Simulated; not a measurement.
# C3H6Ge: a spread of methods and bases, part 2 of 2

Gaussian basis; the settings change from run to run. Earlier steps stand in the parts before.

### Step 8. r2SCAN0/def2-TZVPP

This run has charge -1, multiplicity 2, atoms shaken by 0.15 Å.

The input, in.yaml:

```yaml
crystal:
  periodic: [false, false, false]
  atoms:
    - {symbol: C, position_ang: [0.947794, 2.073674, -1.514124]}
    - {symbol: C, position_ang: [0.158174, 1.275355, -0.751437]}
    - {symbol: Ge, position_ang: [-0.633374, -0.061318, 0.100644]}
    - {symbol: C, position_ang: [0.318099, -1.474532, 0.811445]}
    - {symbol: H, position_ang: [1.712797, 3.081326, -2.019844]}
    - {symbol: H, position_ang: [-1.264424, 0.878553, 1.447246]}
    - {symbol: H, position_ang: [-2.043861, -0.121177, -0.778350]}
    - {symbol: H, position_ang: [-0.441448, -2.279683, 1.302493]}
    - {symbol: H, position_ang: [0.925579, -1.129906, 1.207012]}
    - {symbol: H, position_ang: [0.424990, -2.079166, -0.239003]}
basis:
  gaussian: {orbitals: def2-TZVPP}
total_charge: -1
magnetization: {spin_polarized: true, initial_magnetization: 1}
hamiltonian: {xc: {name: r2SCAN0}}
output: {forces: true}
```

Started as:

```console
$ dft run in.yaml --threads 4 --pin off --events-out ev --progress --plain --max-ram 10444MiB
```

The log of the run, cut to the lines that bear on the results:

```text
Functional definition: r2SCAN0
  name "r2SCAN0"
  cite "Bursch, Neugebauer, Ehlert & Grimme, J. Chem. Phys. 156, 134105 (2022) doi:10.1063/5.0086040"
  cite "Furness, Kaplan, Ning, Perdew & Sun, J. Phys. Chem. Lett. 11, 8208 (2020) doi:10.1021/acs.jpclett.0c02405"
  cite "Furness, Kaplan, Ning, Perdew & Sun, J. Phys. Chem. Lett. 11, 9248 (2020) doi:10.1021/acs.jpclett.0c03077"
  parent r2scan
[...]
1295 factors; their error is unknown
[...]
mean field -59716.18645268 eV, -2194.5293750510 hartree, gradient 1.4e-5 eV, S^2 0.765786; 6 other end points of the search recorded, 0 dependent functions left out
[...]
reference -59716.18646508 eV, -2194.5293755067 hartree; 29, 28 occupied and 196, 197 virtual orbitals, 1295 factors
Total energy: -59716.18646508 eV, -2194.5293755067 hartree
Atom 0 at     0.947794     2.073674    -1.514124 Å, force    -0.836706    -2.899659     0.611475 eV/Å
Atom 1 at     0.158174     1.275355    -0.751437 Å, force     5.343403     5.751691    -4.188456 eV/Å
Atom 2 at    -0.633374    -0.061318     0.100644 Å, force    -4.626298     3.400311     0.318914 eV/Å
Atom 3 at     0.318099    -1.474532     0.811445 Å, force   -20.185829   -14.934224   -13.664400 eV/Å
Atom 4 at     1.712797     3.081326    -2.019844 Å, force    -2.634983    -1.924378     2.259205 eV/Å
Atom 5 at    -1.264424     0.878553     1.447246 Å, force     0.237420    -1.407372    -0.464235 eV/Å
Atom 6 at    -2.043861    -0.121177    -0.778350 Å, force     0.934103    -0.722425     0.897467 eV/Å
Atom 7 at    -0.441448    -2.279683     1.302493 Å, force     2.141319     2.400920    -0.306720 eV/Å
Atom 8 at     0.925579    -1.129906     1.207012 Å, force    18.505749     8.851032    11.783511 eV/Å
Atom 9 at     0.424990    -2.079166    -0.239003 Å, force     1.121822     1.484102     2.753239 eV/Å
Dipole moment:    -0.215684    -1.333589     0.572874 e Å
```

Wall time 33 s (4 threads of Arm Neoverse V1, shared host); peak memory 1.1 GiB.

Largest force 28.587 eV/Å, ⟨S²⟩ 0.766.

### Step 9. B97M-V/aug-cc-pVDZ

Options: charge -1, multiplicity 2.

The input, in.yaml:

```yaml
crystal:
  periodic: [false, false, false]
  atoms:
    - {symbol: C, position_ang: [0.964439, 2.082333, -1.348445]}
    - {symbol: C, position_ang: [0.258915, 1.321866, -0.734123]}
    - {symbol: Ge, position_ang: [-0.831675, 0.098435, 0.238360]}
    - {symbol: C, position_ang: [0.213784, -1.490434, 0.655577]}
    - {symbol: H, position_ang: [1.585494, 2.757044, -1.891613]}
    - {symbol: H, position_ang: [-1.306591, 0.807967, 1.516550]}
    - {symbol: H, position_ang: [-2.046814, -0.244869, -0.638187]}
    - {symbol: H, position_ang: [-0.393929, -2.204806, 1.212316]}
    - {symbol: H, position_ang: [1.080631, -1.217777, 1.257820]}
    - {symbol: H, position_ang: [0.558946, -1.960960, -0.265253]}
basis:
  gaussian: {orbitals: aug-cc-pVDZ}
total_charge: -1
magnetization: {spin_polarized: true, initial_magnetization: 1}
hamiltonian: {xc: {name: B97M-V}}
output: {forces: true}
```

Same command.

The log of the run, cut to the lines that bear on the results:

```text
Functional definition: B97M-V
  name "B97M-V"
  cite "Mardirossian & Head-Gordon, J. Chem. Phys. 142, 074111 (2015) doi:10.1063/1.4907719"
  cite "Becke, J. Chem. Phys. 107, 8554 (1997) doi:10.1063/1.475007"
  cite "Vydrov & Van Voorhis, J. Chem. Phys. 133, 244103 (2010) doi:10.1063/1.3521275"
  # Of w^i u^j: cxij and so on, Table III.
[...]
  gx(w, u) = cx00 + cx01*u + cx02*u^2 + (cx10 + cx11*u)*w
  gss(w, u) = css00 + css02*u^2 + css10*w + (css32*w^3 + css42*w^4)*u^2
  gos(w, u) = cos00 + cos01*u + cos03*u^3 + cos10*w + cos32*w^3*u^2
[...]
      + integral(e_c_pw_mod_opposite_spin*gos(b97_w_opposite, b97_u_opposite)) + vv10(b, c)
1519 factors; their error is unknown
[...]
mean field -59713.81390469 eV, -2194.4421855204 hartree, gradient 4.4e-5 eV, S^2 0.752618; 4 other end points of the search recorded, 0 dependent functions left out
[...]
Atom 0 at     0.964439     2.082333    -1.348445 Å, force     0.845170     1.027384    -0.792350 eV/Å
Atom 1 at     0.258915     1.321866    -0.734123 Å, force    -0.766383    -0.971740     0.738223 eV/Å
Atom 2 at    -0.831675     0.098435     0.238360 Å, force     0.126778    -0.019651    -0.033822 eV/Å
Atom 3 at     0.213784    -1.490434     0.655577 Å, force    -0.146209     0.175589    -0.035559 eV/Å
Atom 4 at     1.585494     2.757044    -1.891613 Å, force     0.010756     0.017407    -0.012355 eV/Å
Atom 5 at    -1.306591     0.807967     1.516550 Å, force    -0.054607     0.040588     0.129933 eV/Å
Atom 6 at    -2.046814    -0.244869    -0.638187 Å, force    -0.120916    -0.053820    -0.063250 eV/Å
Atom 7 at    -0.393929    -2.204806     1.212316 Å, force    -0.093082    -0.149259     0.104794 eV/Å
Atom 8 at     1.080631    -1.217777     1.257820 Å, force     0.139302     0.023769     0.098931 eV/Å
Atom 9 at     0.558946    -1.960960    -0.265253 Å, force     0.059191    -0.090268    -0.134546 eV/Å
Dipole moment:    -0.340385    -0.103252     0.167549 e Å
```

It took 70 s on 4 threads of Arm Neoverse V1, shared host; peak memory 0.75 GiB.

Largest force 1.548 eV/Å, ⟨S²⟩ 0.753.

### Step 10. wB97/cc-pVTZ

Options: charge +1, multiplicity 2, restricted open-shell orbitals.

in.yaml: that of step 9 with these lines changed.

```diff
@@ -14,6 +14,6 @@
 basis:
-  gaussian: {orbitals: aug-cc-pVDZ}
-total_charge: -1
-magnetization: {spin_polarized: true, initial_magnetization: 1}
-hamiltonian: {xc: {name: B97M-V}}
+  gaussian: {orbitals: cc-pVTZ}
+total_charge: 1
+magnetization: {spin_polarized: false, initial_magnetization: 1}
+hamiltonian: {xc: {name: wB97}}
 output: {forces: true}
```

Same command.

The log of the run, cut to the lines that bear on the results:

```text
Functional definition: wB97
  name "wB97"
  cite "Chai & Head-Gordon, J. Chem. Phys. 128, 084106 (2008) doi:10.1063/1.2834918"
  cite "Becke, J. Chem. Phys. 107, 8554 (1997) doi:10.1063/1.475007"
[...]
  # The coefficients of nought are those of the uniform gas.
[...]
      + integral(e_c_pw_opposite_spin*poly(b97_u_opposite, 1, cos1, cos2, cos3, cos4))
1209 factors; their error is unknown
381 factors; integrals over basis functions are off by at most 2.2e-5 eV
[...]
mean field -59720.52430136 eV, -2194.6887880497 hartree, gradient 2.5e-6 eV, S^2 0.750000; 4 other end points of the search recorded, 0 dependent functions left out
[...]
reference -59720.52429045 eV, -2194.6887876486 hartree; 28, 27 occupied and 189, 190 virtual orbitals, 1209 factors
Total energy: -59720.52429045 eV, -2194.6887876486 hartree
Atom 0 at     0.964439     2.082333    -1.348445 Å, force     2.267907     2.425263    -1.964609 eV/Å
Atom 1 at     0.258915     1.321866    -0.734123 Å, force    -1.998220    -2.211978     1.767758 eV/Å
Atom 2 at    -0.831675     0.098435     0.238360 Å, force    -1.630174    -1.015023     1.056623 eV/Å
Atom 3 at     0.213784    -1.490434     0.655577 Å, force     0.679107    -0.001617    -0.232305 eV/Å
Atom 4 at     1.585494     2.757044    -1.891613 Å, force     0.239168     0.269332    -0.214066 eV/Å
Atom 5 at    -1.306591     0.807967     1.516550 Å, force     0.332083     0.100321    -0.324967 eV/Å
Atom 6 at    -2.046814    -0.244869    -0.638187 Å, force     0.414124     0.216863    -0.086578 eV/Å
Atom 7 at    -0.393929    -2.204806     1.212316 Å, force    -0.223451     0.234483    -0.037981 eV/Å
Atom 8 at     1.080631    -1.217777     1.257820 Å, force    -0.038201    -0.005582     0.024064 eV/Å
Atom 9 at     0.558946    -1.960960    -0.265253 Å, force    -0.042343    -0.012063     0.012061 eV/Å
Dipole moment:     0.692705     0.697243    -0.578827 e Å
```

It took 73 s on 4 threads of Arm Neoverse V1, shared host; peak memory 0.87 GiB.

Largest force 3.858 eV/Å.

### Step 11. All runs side by side

```tsv
level	charge	multiplicity	geometry	functions	energy (eV)	time
wB97M-V/def2-TZVP	0	3	relaxed	177	-59715.950	94 s
BHLYP/ANO-RCC-VTZP	-1	2	relaxed	217	-60317.449	9 s
wPBEh/def2-SVP	0	1	relaxed	104	-59704.664	1.2 s
B2GP-PLYP/cc-pVTZ-DK	0	1	relaxed	217	-60302.379	8 s
r2SCAN50/6-31G*	0	1	relaxed	92	-59713.382	2.6 s
LC-wPBE/def2-mTZVP	0	1	relaxed	111	-59716.335	1.4 s
r2SCAN0/def2-TZVPP	-1	2	shaken	225	-59716.186	33 s
B97M-V/aug-cc-pVDZ	-1	2	relaxed	159	-59713.814	70 s
wB97/cc-pVTZ	1	2	relaxed	217	-59720.524	73 s
```

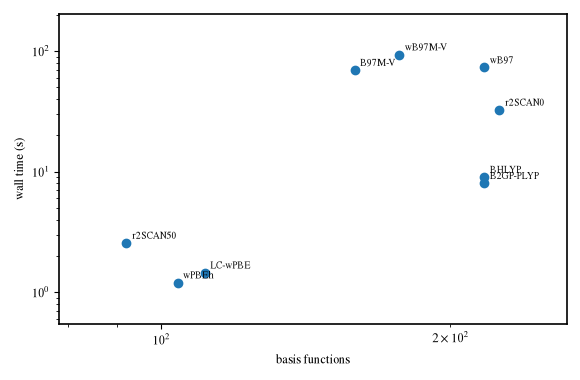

Wall time against the number of basis functions (shared host).

### Step 12. Outcome

What follows sums up all 2 parts.

| quantity | value |
| --- | --- |
| runs | 9 |
| quickest | wPBEh/def2-SVP, 1.2 s |
| slowest | wB97M-V/def2-TZVP, 94 s |
| spread of total energies, same state and geometry | 597.7 eV |
| dipole, same state and geometry | 0.72 to 0.81 D |

What this shows: Run time spans a factor of 78, from wPBEh/def2-SVP to wB97M-V/def2-TZVP. The jobs differ in tasks and options as well as level. The totals spread over 598 eV; they can't be compared across methods or bases. Some of these runs are scalar-relativistic and others not, which shifts the totals of all-electron atoms past neon by eV; core potentials, where a basis has them, take the core out of the total altogether. At the PBE0-D4/def2-TZVP geometry and in the same state, runs without warnings or point charges leave forces up to 1.11 eV/Å (wPBEh/def2-SVP). At that geometry and state the dipole changes by 13 % between the lowest and highest value.
